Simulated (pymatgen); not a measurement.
# KMnF₃ seen with X-rays and with neutrons

KMnF₃ (space group P4/mbm, No. 127), with a = 5.908 Å and c = 8.376 Å (computed by DFT). Both patterns were computed from this one structure by kinematic theory, for Mo Kα₁ radiation (0.7093 Å) and neutrons of 1.909 Å (nuclear scattering alone). The axis Q = 4π sin θ/λ doesn’t depend on the wavelength, so lines of the same planes stand at the same place.

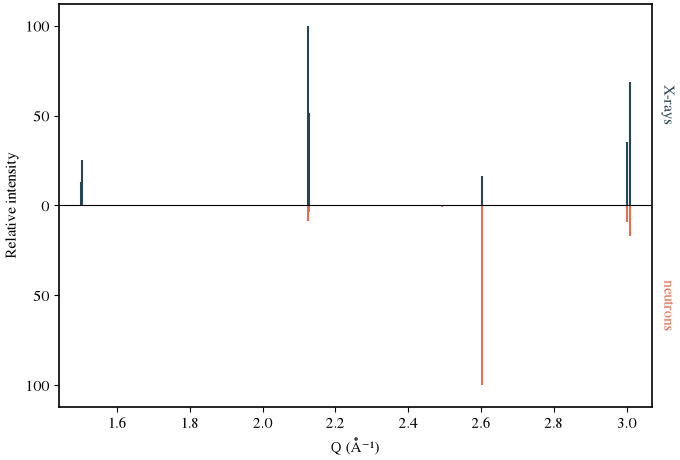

In the range that both cover, (112) (d = 2.958 Å) is the strongest line with X-rays and (202) (d = 2.414 Å) with neutrons. (202) goes from 17 % with X-rays to 100 % with neutrons. (112) goes from 100 % with X-rays to 9 % with neutrons. X-rays scatter from electrons, so Mn with 25 of them outweighs F with 9, and the atoms' scattering falls off towards high Q. Neutrons scatter from nuclei, without such a fall-off, and with scattering lengths that have nothing to do with the number of electrons: −3.7 fm for Mn, 3.7 fm for K and 5.7 fm for F. The negative sign of Mn means a phase opposite to that of the other nuclei. The X-ray pattern was computed with B factors of 1.2 to 1.3 Å², the neutron pattern with B factors of 1.1 to 1.2 Å². Both patterns are scaled to their strongest line in the range shown; lines under about 2 % are missing. The structure is taken as given: this run doesn't tell whether it is the form that the compound takes at room conditions.

Wall times of the underlying runs (pymatgen, KMnF3), all on 1 thread of Arm Neoverse V2, shared host:

| run | wall time |
| --- | --- |
| X-ray powder pattern | 1.2 s |
| neutron powder pattern | 1.4 s |
